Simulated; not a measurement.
Geometry relaxation of Ta4C3 (part 1 of 2)

The run: geometry relaxation of Ta4C3 (slab, 7 atoms in the cell). Method and program: DFT, PBE, plane waves, PAW, no spin polarisation.

The structure derives from an entry of the Crystallography Open Database. Some settings of this run were made unusual or wrong on purpose. The input holds or restrains some coordinates. Forces given for the steps count only the free coordinates. Figures and captions count atoms from 1; the log counts them from 0 in places.

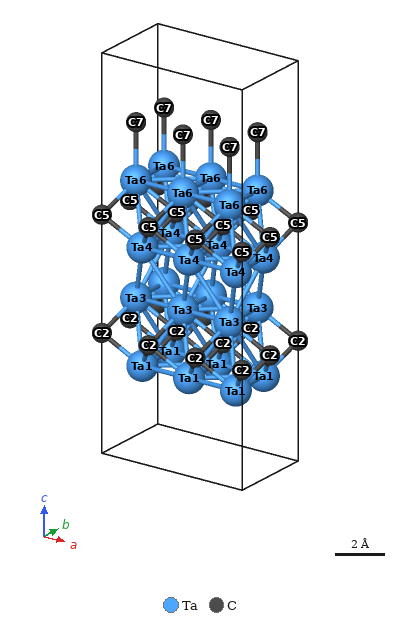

*The starting structure (ball-and-stick view of the 3 × 2 repeat of the cell, with the vacuum cut short, seen slightly off an axis; atoms are numbered from 1 in the order of the input). An atom can appear more than once, as a periodic image.*

What the run reported

| quantity | value |
| --- | --- |
| outcome | converged under the restraints of the input |
| electrons treated | 64 |
| free energy | −40478.3389 eV |
| Fermi energy | 3.533 eV |
| gap on the k-point mesh | none (metallic) |
| final volume | 223.46 Å³ |
| largest force (length of the vector) at the end, held atoms and coordinates included | 0.502 eV/Å |
| hardware | 1 thread of Arm Neoverse V1, 24 GiB of memory available, shared host |
| wall time | 1.9 min |
| peak memory | 0.43 GiB |

Remarks

A setting was made wrong on purpose: an extremely tight threshold (`scf.convergence.dr2_threshold`). The threshold was met all the same, at the cost of more iterations.

The input
```yaml
crystal:
  lattice:
    - [3.1222583848, 0.0, 0.0]
    - [-1.5611291924, 2.7039550784, 0.0]
    - [0.0, 0.0, 26.4683463267]
  atoms:
    - { symbol: Ta, position: [0.6666666667, 0.3333333333, 0.3211383097] }
    - { symbol: C, position: [0.0, 0.0, 0.3685027881] }
    - { symbol: Ta, position: [0.3333333333, 0.6666666667, 0.4158672665] }
    - { symbol: Ta, position: [0.6666666667, 0.3333333333, 0.5102653666] }
    - { symbol: C, position: [0.0, 0.0, 0.5572641211] }
    - { symbol: Ta, position: [0.3333333333, 0.6666666667, 0.6030651897] }
    - { symbol: C, position: [0.3333333333, 0.6666666667, 0.6960063947] }
basis:
  ecutwfc: 420
kpoints:
  mp_grid: { grid: [9, 9, 1] }
hamiltonian:
  xc: pbe
scf:
  occupations: { method: gaussian, width: 0.1 }
  convergence: { dr2_threshold: 1.0e-14 }
  max_iter: 80
output:
  forces: true
  eigenvalues: true
relax:
  adjacent_minimum: "off"
  f_tol: 0.03
  max_steps: 70
  constraints: [{ sites: [0, 1, 2] }]
efield:
  axis: 3
  dipole_correction: true
  ramp_width: 0.04
```

Run as:
```bash
dft run input.yaml --threads 1 --pin off --max-ram 2560MiB --backend cpu --events-out ev --progress --plain --runs-dir out
```

The program's output
```
The last accepted step is kept in [file] (removed where the run ends without a failure and the disk answers)
Engine: dft, aarch64-unknown-linux-gnu
Pseudopotentials: kind: paw
Pseudopotential: Ta, paw, valence charge 13, recommended cutoff 420 eV (normal), Ta.paw
Pseudopotential: C, paw, valence charge 4, recommended cutoff 420 eV (normal), C.paw
Functional definition: PBE
  parameter kappa = 0.804
  parameter beta = 0.06672455060314922
  exchange = pbe_x(kappa = kappa, mu = beta*pi^2/3)
  correlation = pbe_c(beta = beta)
Crystal: 7 atoms, lattice volume = 223.458 Å³
Basis set: ecut = 420 eV, 4325 PW (Γ), exchange–correlation on 48×48×360 points (8 copies of the dense FFT grid, shifted against one another)
Bands: 39, of which v1, the nominal top of the filled ones, is band 32 counted from 1 (31 counted from 0)
Symmetry: 6 space group operations
Space group: P3m1 (ITA 156), of the structure as read, at distance tolerance 6.1e-5 Å
k-points: 12 of 81 (time reversal used)
Non-local potential: Ta, projectors of the file, l = 0: 3, l = 1: 2, l = 2: 2, l = 3: 1
Non-local potential: C, projectors of the file, l = 0: 2, l = 1: 2, l = 2: 1
PAW form: soft (Blöchl's): semilocal exchange-correlation on the pseudo side does not see the compensation charge
PAW one-centre angular grid: Ta, 590 points (default); XC on 64 Gauss nodes
PAW one-centre angular grid: C, 110 points (default); XC on 64 Gauss nodes
Initial density: superposition of atomic densities (neutral atoms: chi_scale 0, normalization atom), corrected by the library's trained network
Initial wavefunctions: pseudopotential atomic-orbital guess
Functional: x = pbe(κ = 0.804, μ = 0.2195149727645171), c = pbe(β = 0.06672455060314922)
SCF iter   1: F=—  HF=-40478.031139 eV  |F-HF|=—  |Δ(HF+E_count)|=         —  Δρ=2.62e-2  dr2=2.28e1  ethr=1.77e-3  p=-0.114 e·Å  D=-9.21e-2 V/Å  ΔV_dip=2.44 eV  dr2_dipole=7.12e0  V_vac-E_F(+/−)=7.86/5.42 eV  ⟨swp⟩=7.9  Hψ=2361  notcnv=0
efield: sawtooth ramp at fractional position 0.9886 (placed from the atoms, in the widest stretch of the axis that holds none; the zero of the levels goes with the place), width 0.0400; the density the first Hamiltonian is built on has a dipole p = -0.114 e·Å; the dipole correction subtracts the counter field D = -9.21e-2 V/Å, which shifts the + side's vacuum level by +2.44 eV against the − side's; the planar-averaged density in the ramp window peaks in size at 4.2e-5 e/Å³
preconditioner: auto → LDOS  [metal: Δε(μ)=0.059 eV  Ē_g=6.279 eV  σ=0.100 eV  W_gap=0.32  n_scr=18 (ndim 8)  ℏωp=14.1 eV  f_vac=0.495  D(μ)=6.40/eV (n_scr^D=18)  β→1.0]
SCF iter   2: F=—  HF=-40477.721796 eV  |F-HF|=—  |Δ(HF+E_count)|=   3.09e-1  Δρ=1.80e-2  dr2=4.00e0  ethr=1.77e-3  p=-0.118 e·Å  D=-9.57e-2 V/Å  ΔV_dip=2.53 eV  dr2_dipole=9.13e-1  V_vac-E_F(+/−)=7.47/4.93 eV  ⟨swp⟩=3.3  Hψ=865  notcnv=0  defer=18
SCF iter   3: F=—  HF=-40477.535947 eV  |F-HF|=—  |Δ(HF+E_count)|=   1.86e-1  Δρ=4.33e-3  dr2=1.23e-1  ethr=1.77e-3  p=-0.115 e·Å  D=-9.34e-2 V/Å  ΔV_dip=2.47 eV  dr2_dipole=4.66e-3  V_vac-E_F(+/−)=7.40/4.92 eV  ⟨swp⟩=2.5  Hψ=844  notcnv=0  defer=19
SCF iter   4: F=—  HF=-40477.539332 eV  |F-HF|=—  |Δ(HF+E_count)|=   3.38e-3  Δρ=3.63e-3  dr2=1.04e-1  ethr=1.92e-4  p=-0.114 e·Å  D=-9.23e-2 V/Å  ΔV_dip=2.44 eV  dr2_dipole=9.35e-3  V_vac-E_F(+/−)=7.35/4.91 eV  ⟨swp⟩=1.6  Hψ=498  notcnv=0  defer=19
SCF iter   5: F=—  HF=-40477.541712 eV  |F-HF|=—  |Δ(HF+E_count)|=   2.38e-3  Δρ=2.44e-3  dr2=6.25e-2  ethr=1.63e-4  p=-0.113 e·Å  D=-9.13e-2 V/Å  ΔV_dip=2.42 eV  dr2_dipole=9.86e-3  V_vac-E_F(+/−)=7.30/4.88 eV  ⟨swp⟩=1.0  Hψ=449  notcnv=0  defer=19
SCF iter   6: F=—  HF=-40477.540146 eV  |F-HF|=—  |Δ(HF+E_count)|=   1.57e-3  Δρ=6.56e-4  dr2=4.08e-3  ethr=9.76e-5  p=-0.111 e·Å  D=-8.97e-2 V/Å  ΔV_dip=2.37 eV  dr2_dipole=1.72e-3  V_vac-E_F(+/−)=7.23/4.86 eV  ⟨swp⟩=2.0  Hψ=528  notcnv=0  defer=19
SCF iter   7: F=—  HF=-40477.540454 eV  |F-HF|=—  |Δ(HF+E_count)|=   3.08e-4  Δρ=2.02e-4  dr2=4.79e-4  ethr=6.37e-6  p=-0.110 e·Å  D=-8.91e-2 V/Å  ΔV_dip=2.36 eV  dr2_dipole=4.16e-5  V_vac-E_F(+/−)=7.22/4.86 eV  ⟨swp⟩=2.0  Hψ=614  notcnv=0  defer=19
SCF iter   8: F=—  HF=-40477.540484 eV  |F-HF|=—  |Δ(HF+E_count)|=   3.02e-5  Δρ=7.46e-5  dr2=4.21e-5  ethr=7.48e-7  p=-0.110 e·Å  D=-8.90e-2 V/Å  ΔV_dip=2.36 eV  dr2_dipole=8.17e-7  V_vac-E_F(+/−)=7.21/4.86 eV  ⟨swp⟩=2.0  Hψ=547  notcnv=0  defer=19
SCF iter   9: F=—  HF=-40477.540493 eV  |F-HF|=—  |Δ(HF+E_count)|=   8.96e-6  Δρ=2.66e-5  dr2=2.52e-6  ethr=6.58e-8  p=-0.110 e·Å  D=-8.89e-2 V/Å  ΔV_dip=2.35 eV  dr2_dipole=9.65e-8  V_vac-E_F(+/−)=7.21/4.86 eV  ⟨swp⟩=2.6  Hψ=762  notcnv=0  defer=19
SCF iter  10: F=—  HF=-40477.540356 eV  |F-HF|=—  |Δ(HF+E_count)|=   1.37e-4  Δρ=8.35e-6  dr2=6.77e-7  ethr=3.94e-9  p=-0.110 e·Å  D=-8.89e-2 V/Å  ΔV_dip=2.35 eV  dr2_dipole=2.43e-7  V_vac-E_F(+/−)=7.22/4.86 eV  ⟨swp⟩=2.7  Hψ=730  notcnv=0  defer=19
SCF iter  11: F=—  HF=-40477.540356 eV  |F-HF|=—  |Δ(HF+E_count)|=   2.36e-7  Δρ=4.22e-6  dr2=2.22e-7  ethr=1.06e-9  p=-0.110 e·Å  D=-8.89e-2 V/Å  ΔV_dip=2.35 eV  dr2_dipole=1.23e-8  V_vac-E_F(+/−)=7.22/4.86 eV  ⟨swp⟩=2.2  Hψ=692  notcnv=0  defer=19
SCF iter  12: F=—  HF=-40477.540356 eV  |F-HF|=—  |Δ(HF+E_count)|=   1.86e-8  Δρ=1.30e-6  dr2=1.01e-8  ethr=3.46e-10  p=-0.110 e·Å  D=-8.88e-2 V/Å  ΔV_dip=2.35 eV  dr2_dipole=4.67e-13  V_vac-E_F(+/−)=7.22/4.86 eV  ⟨swp⟩=2.1  Hψ=598  notcnv=0  defer=19
SCF iter  13: F=—  HF=-40477.540356 eV  |F-HF|=—  |Δ(HF+E_count)|=   2.16e-8  Δρ=6.28e-7  dr2=2.54e-9  ethr=1.58e-11  p=-0.110 e·Å  D=-8.88e-2 V/Å  ΔV_dip=2.35 eV  dr2_dipole=8.57e-10  V_vac-E_F(+/−)=7.22/4.86 eV  ⟨swp⟩=2.9  Hψ=810  notcnv=0  defer=19
SCF iter  14: F=—  HF=-40477.540356 eV  |F-HF|=—  |Δ(HF+E_count)|=  9.02e-10  Δρ=3.30e-7  dr2=1.57e-9  ethr=3.97e-12  p=-0.110 e·Å  D=-8.88e-2 V/Å  ΔV_dip=2.35 eV  dr2_dipole=2.48e-15  V_vac-E_F(+/−)=7.22/4.86 eV  ⟨swp⟩=2.1  Hψ=627  notcnv=0  defer=19
SCF iter  15: F=—  HF=-40477.540356 eV  |F-HF|=—  |Δ(HF+E_count)|=   1.04e-9  Δρ=1.33e-7  dr2=3.16e-10  ethr=2.46e-12  p=-0.110 e·Å  D=-8.88e-2 V/Å  ΔV_dip=2.35 eV  dr2_dipole=5.45e-11  V_vac-E_F(+/−)=7.22/4.86 eV  ⟨swp⟩=1.2  Hψ=455  notcnv=0  defer=19
SCF iter  16: F=—  HF=-40477.540356 eV  |F-HF|=—  |Δ(HF+E_count)|=  1.16e-10  Δρ=5.54e-8  dr2=4.92e-11  ethr=4.93e-13 (applied; sched 1.00e-12)  p=-0.110 e·Å  D=-8.88e-2 V/Å  ΔV_dip=2.35 eV  dr2_dipole=8.02e-12  V_vac-E_F(+/−)=7.22/4.86 eV  ⟨swp⟩=2.0  Hψ=564  notcnv=0  defer=19
SCF iter  17: F=—  HF=-40477.540356 eV  |F-HF|=—  |Δ(HF+E_count)|=  3.64e-11  Δρ=1.81e-8  dr2=4.81e-12  ethr=7.69e-14 (applied; sched 1.00e-12)  p=-0.110 e·Å  D=-8.88e-2 V/Å  ΔV_dip=2.35 eV  dr2_dipole=6.44e-13  V_vac-E_F(+/−)=7.22/4.86 eV  ⟨swp⟩=2.0  Hψ=620  notcnv=0  defer=19
SCF iter  18: F=—  HF=-40477.540356 eV  |F-HF|=—  |Δ(HF+E_count)|=    0.00e0  Δρ=6.08e-9  dr2=4.20e-13  ethr=7.52e-15 (applied; sched 1.00e-12)  p=-0.110 e·Å  D=-8.88e-2 V/Å  ΔV_dip=2.35 eV  dr2_dipole=9.03e-14  V_vac-E_F(+/−)=7.22/4.86 eV  ⟨swp⟩=2.0  Hψ=635  notcnv=0  defer=19
SCF iter  19: F=—  HF=-40477.540356 eV  |F-HF|=—  |Δ(HF+E_count)|=  2.91e-11  Δρ=4.73e-9  dr2=2.24e-13  ethr=6.57e-16 (applied; sched 1.00e-12)  p=-0.110 e·Å  D=-8.88e-2 V/Å  ΔV_dip=2.35 eV  dr2_dipole=8.92e-14  V_vac-E_F(+/−)=7.22/4.86 eV  ⟨swp⟩=2.5  Hψ=701  notcnv=0  defer=19
SCF iter  20: F=—  HF=-40477.540356 eV  |F-HF|=—  |Δ(HF+E_count)|=  2.91e-11  Δρ=3.11e-9  dr2=8.57e-14  ethr=3.50e-16 (applied; sched 1.00e-12)  p=-0.110 e·Å  D=-8.88e-2 V/Å  ΔV_dip=2.35 eV  dr2_dipole=1.29e-14  V_vac-E_F(+/−)=7.22/4.86 eV  ⟨swp⟩=2.4  Hψ=598  notcnv=0  defer=19
SCF iter  21: F=—  HF=-40477.540356 eV  |F-HF|=—  |Δ(HF+E_count)|=  7.28e-12  Δρ=1.71e-9  dr2=3.19e-14  ethr=1.34e-16 (applied; sched 1.00e-12)  p=-0.110 e·Å  D=-8.88e-2 V/Å  ΔV_dip=2.35 eV  dr2_dipole=1.09e-14  V_vac-E_F(+/−)=7.22/4.86 eV  ⟨swp⟩=3.1  Hψ=715  notcnv=0  defer=19
SCF iter  22: F=-40477.540356 eV  HF=-40477.540356 eV  |F-HF|=4.37e-11  |Δ(HF+E_count)|=  2.18e-11  Δρ=4.62e-10  dr2=8.48e-16  ethr=1.00e-12  p=-0.110 e·Å  D=-8.88e-2 V/Å  ΔV_dip=2.35 eV  dr2_dipole=8.34e-17  V_vac-E_F(+/−)=7.22/4.86 eV  ⟨swp⟩=12.3  Hψ=2026  notcnv=0
SCF 1 converged in 22 iterations: F = -40477.540356 eV  dr2 = 8.48e-16
  greatest PAW one-centre occupation: 0.999 electrons in one spin orbital (limit 2), on the Ta atom at site 5 (counted from 0), in its partial waves of l = 0
relax step   1: F+E_penalty+E_count = -40477.54035608 eV  Δ(F+E_penalty+E_count) = +0.000e0 eV  max|allowed force component| = 3.384e0 eV/Å  Δτ_max = 0.0000 Å  (22 SCF iters, accepted)
Initial density: handed on by an earlier stage of this run
Initial wavefunctions: those handed on with the density
SCF iter   1: F=—  HF=-40478.566607 eV  |F-HF|=—  |Δ(HF+E_count)|=         —  Δρ=2.59e-2  dr2=1.21e1  ethr=3.10e-3  p=-0.110 e·Å  D=-8.89e-2 V/Å  ΔV_dip=2.35 eV  dr2_dipole=6.54e0  V_vac-E_F(+/−)=7.39/5.04 eV  ⟨swp⟩=5.7  Hψ=1190  notcnv=0  defer=18
efield: sawtooth ramp at fractional position 0.9886 (handed on by an earlier solve), width 0.0400; the density the first Hamiltonian is built on has a dipole p = -0.110 e·Å; the dipole correction subtracts the counter field D = -8.89e-2 V/Å, which shifts the + side's vacuum level by +2.35 eV against the − side's; the planar-averaged density in the ramp window peaks in size at 1.1e-6 e/Å³
preconditioner: auto → LDOS  [metal: Δε(μ)=0.120 eV  Ē_g=6.100 eV  σ=0.100 eV  W_gap=0.48  n_scr=18 (ndim 8)  ℏωp=14.1 eV  f_vac=0.499  D(μ)=4.01/eV (n_scr^D=14)  β→1.0]
SCF iter   2: F=—  HF=-40478.973166 eV  |F-HF|=—  |Δ(HF+E_count)|=   4.07e-1  Δρ=4.51e-2  dr2=3.73e1  ethr=3.10e-3  p=-0.191 e·Å  D=-1.55e-1 V/Å  ΔV_dip=4.09 eV  dr2_dipole=2.15e1  V_vac-E_F(+/−)=8.64/4.55 eV  ⟨swp⟩=2.8  Hψ=809  notcnv=0  defer=19  recentre
SCF iter   3: F=—  HF=-40478.321331 eV  |F-HF|=—  |Δ(HF+E_count)|=   6.52e-1  Δρ=1.37e-2  dr2=3.56e0  ethr=3.10e-3  p=-0.125 e·Å  D=-1.01e-1 V/Å  ΔV_dip=2.67 eV  dr2_dipole=2.04e0  V_vac-E_F(+/−)=7.64/4.97 eV  ⟨swp⟩=2.6  Hψ=768  notcnv=0  defer=14
SCF iter   4: F=—  HF=-40478.273859 eV  |F-HF|=—  |Δ(HF+E_count)|=   4.75e-2  Δρ=3.97e-3  dr2=3.16e-1  ethr=3.10e-3  p=-0.135 e·Å  D=-1.10e-1 V/Å  ΔV_dip=2.90 eV  dr2_dipole=2.23e-1  V_vac-E_F(+/−)=7.72/4.82 eV  ⟨swp⟩=1.8  Hψ=561  notcnv=0  defer=14
SCF iter   5: F=—  HF=-40478.266634 eV  |F-HF|=—  |Δ(HF+E_count)|=   7.23e-3  Δρ=2.80e-3  dr2=1.49e-1  ethr=4.94e-4  p=-0.133 e·Å  D=-1.08e-1 V/Å  ΔV_dip=2.85 eV  dr2_dipole=1.04e-1  V_vac-E_F(+/−)=7.69/4.84 eV  ⟨swp⟩=2.0  Hψ=672  notcnv=0  defer=18
SCF iter   6: F=—  HF=-40478.264556 eV  |F-HF|=—  |Δ(HF+E_count)|=   2.08e-3  Δρ=3.46e-4  dr2=1.80e-3  ethr=2.33e-4  p=-0.128 e·Å  D=-1.03e-1 V/Å  ΔV_dip=2.74 eV  dr2_dipole=8.36e-4  V_vac-E_F(+/−)=7.61/4.87 eV  ⟨swp⟩=1.9  Hψ=504  notcnv=0  defer=18
SCF iter   7: F=—  HF=-40478.264372 eV  |F-HF|=—  |Δ(HF+E_count)|=   1.85e-4  Δρ=2.28e-4  dr2=1.15e-3  ethr=2.81e-6  p=-0.127 e·Å  D=-1.03e-1 V/Å  ΔV_dip=2.72 eV  dr2_dipole=5.06e-4  V_vac-E_F(+/−)=7.59/4.87 eV  ⟨swp⟩=2.0  Hψ=627  notcnv=0  defer=18
SCF iter   8: F=—  HF=-40478.264416 eV  |F-HF|=—  |Δ(HF+E_count)|=   4.47e-5  Δρ=2.39e-4  dr2=1.31e-3  ethr=1.80e-6  p=-0.126 e·Å  D=-1.02e-1 V/Å  ΔV_dip=2.70 eV  dr2_dipole=8.74e-4  V_vac-E_F(+/−)=7.57/4.87 eV  ⟨swp⟩=1.9  Hψ=518  notcnv=0  defer=18
SCF iter   9: F=—  HF=-40478.264415 eV  |F-HF|=—  |Δ(HF+E_count)|=   1.17e-6  Δρ=4.68e-5  dr2=4.35e-5  ethr=1.80e-6  p=-0.126 e·Å  D=-1.02e-1 V/Å  ΔV_dip=2.70 eV  dr2_dipole=2.74e-5  V_vac-E_F(+/−)=7.57/4.86 eV  ⟨swp⟩=1.1  Hψ=450  notcnv=0  defer=18
SCF iter  10: F=—  HF=-40478.264434 eV  |F-HF|=—  |Δ(HF+E_count)|=   1.89e-5  Δρ=2.45e-5  dr2=1.35e-5  ethr=6.80e-8  p=-0.126 e·Å  D=-1.02e-1 V/Å  ΔV_dip=2.70 eV  dr2_dipole=8.81e-6  V_vac-E_F(+/−)=7.57/4.86 eV  ⟨swp⟩=1.8  Hψ=620  notcnv=0  defer=18
SCF iter  11: F=—  HF=-40478.264434 eV  |F-HF|=—  |Δ(HF+E_count)|=   2.70e-7  Δρ=7.07e-6  dr2=8.68e-7  ethr=2.10e-8  p=-0.126 e·Å  D=-1.02e-1 V/Å  ΔV_dip=2.70 eV  dr2_dipole=5.96e-7  V_vac-E_F(+/−)=7.57/4.86 eV  ⟨swp⟩=1.1  Hψ=466  notcnv=0  defer=18
SCF iter  12: F=—  HF=-40478.264299 eV  |F-HF|=—  |Δ(HF+E_count)|=   1.35e-4  Δρ=1.87e-6  dr2=4.15e-8  ethr=1.36e-9  p=-0.126 e·Å  D=-1.02e-1 V/Å  ΔV_dip=2.70 eV  dr2_dipole=2.31e-8  V_vac-E_F(+/−)=7.57/4.86 eV  ⟨swp⟩=1.8  Hψ=625  notcnv=0  defer=18
SCF iter  13: F=—  HF=-40478.264299 eV  |F-HF|=—  |Δ(HF+E_count)|=   1.81e-8  Δρ=3.81e-7  dr2=1.90e-9  ethr=6.48e-11  p=-0.126 e·Å  D=-1.02e-1 V/Å  ΔV_dip=2.70 eV  dr2_dipole=4.90e-10  V_vac-E_F(+/−)=7.57/4.86 eV  ⟨swp⟩=1.8  Hψ=574  notcnv=0  defer=18
SCF iter  14: F=—  HF=-40478.264299 eV  |F-HF|=—  |Δ(HF+E_count)|=   3.42e-9  Δρ=1.31e-7  dr2=1.05e-10  ethr=2.97e-12  p=-0.126 e·Å  D=-1.02e-1 V/Å  ΔV_dip=2.70 eV  dr2_dipole=7.24e-11  V_vac-E_F(+/−)=7.57/4.86 eV  ⟨swp⟩=2.2  Hψ=708  notcnv=0  defer=18
SCF iter  15: F=—  HF=-40478.264299 eV  |F-HF|=—  |Δ(HF+E_count)|=  6.84e-10  Δρ=6.23e-8  dr2=1.53e-11  ethr=1.64e-13 (applied; sched 1.00e-12)  p=-0.126 e·Å  D=-1.02e-1 V/Å  ΔV_dip=2.70 eV  dr2_dipole=2.75e-13  V_vac-E_F(+/−)=7.57/4.86 eV  ⟨swp⟩=2.2  Hψ=781  notcnv=0  defer=20
SCF iter  16: F=—  HF=-40478.264299 eV  |F-HF|=—  |Δ(HF+E_count)|=  1.09e-10  Δρ=2.28e-8  dr2=2.96e-12  ethr=2.39e-14 (applied; sched 1.00e-12)  p=-0.126 e·Å  D=-1.02e-1 V/Å  ΔV_dip=2.70 eV  dr2_dipole=8.72e-13  V_vac-E_F(+/−)=7.57/4.86 eV  ⟨swp⟩=2.2  Hψ=800  notcnv=0  defer=20
SCF iter  17: F=—  HF=-40478.264299 eV  |F-HF|=—  |Δ(HF+E_count)|=  1.46e-11  Δρ=1.11e-8  dr2=7.90e-13  ethr=4.63e-15 (applied; sched 1.00e-12)  p=-0.126 e·Å  D=-1.02e-1 V/Å  ΔV_dip=2.70 eV  dr2_dipole=6.61e-14  V_vac-E_F(+/−)=7.57/4.86 eV  ⟨swp⟩=2.5  Hψ=742  notcnv=0  defer=20
SCF iter  18: F=—  HF=-40478.264299 eV  |F-HF|=—  |Δ(HF+E_count)|=  1.46e-11  Δρ=4.00e-9  dr2=5.94e-14  ethr=1.24e-15 (applied; sched 1.00e-12)  p=-0.126 e·Å  D=-1.02e-1 V/Å  ΔV_dip=2.70 eV  dr2_dipole=7.00e-15  V_vac-E_F(+/−)=7.57/4.86 eV  ⟨swp⟩=2.0  Hψ=627  notcnv=0  defer=20
SCF iter  19: F=—  HF=-40478.264299 eV  |F-HF|=—  |Δ(HF+E_count)|=  1.46e-11  Δρ=2.75e-9  dr2=7.00e-14  ethr=1.00e-12  p=-0.126 e·Å  D=-1.02e-1 V/Å  ΔV_dip=2.70 eV  dr2_dipole=2.36e-14  V_vac-E_F(+/−)=7.57/4.86 eV  ⟨swp⟩=15.0  Hψ=2239  notcnv=0
SCF iter  20: F=-40478.264299 eV  HF=-40478.264299 eV  |F-HF|=7.28e-11  |Δ(HF+E_count)|=    0.00e0  Δρ=6.66e-10  dr2=1.80e-15  ethr=1.00e-12  p=-0.126 e·Å  D=-1.02e-1 V/Å  ΔV_dip=2.70 eV  dr2_dipole=2.15e-16  V_vac-E_F(+/−)=7.57/4.86 eV  ⟨swp⟩=3.0  Hψ=1718  notcnv=0
SCF 2 converged in 20 iterations: F = -40478.264299 eV  dr2 = 1.80e-15
[... from here on the iterations of each SCF are left out, up to the last one ...]
relax step   2: F+E_penalty+E_count = -40478.26429947 eV  Δ(F+E_penalty+E_count) = -7.239e-1 eV  max|allowed force component| = 1.098e0 eV/Å  Δτ_max = 0.1950 Å  (20 SCF iters, accepted)
efield: sawtooth ramp at fractional position 0.9886 (handed on by an earlier solve), width 0.0400; the density the first Hamiltonian is built on has a dipole p = -0.126 e·Å; the dipole correction subtracts the counter field D = -1.02e-1 V/Å, which shifts the + side's vacuum level by +2.70 eV against the − side's; the planar-averaged density in the ramp window peaks in size at 2.0e-6 e/Å³
preconditioner: auto → LDOS  [metal: Δε(μ)=0.036 eV  Ē_g=6.252 eV  σ=0.100 eV  W_gap=0.20  n_scr=18 (ndim 8)  ℏωp=14.1 eV  f_vac=0.507  D(μ)=5.92/eV (n_scr^D=18)  β→1.0]
SCF 3 converged in 18 iterations: F = -40478.313133 eV  dr2 = 6.69e-15
```
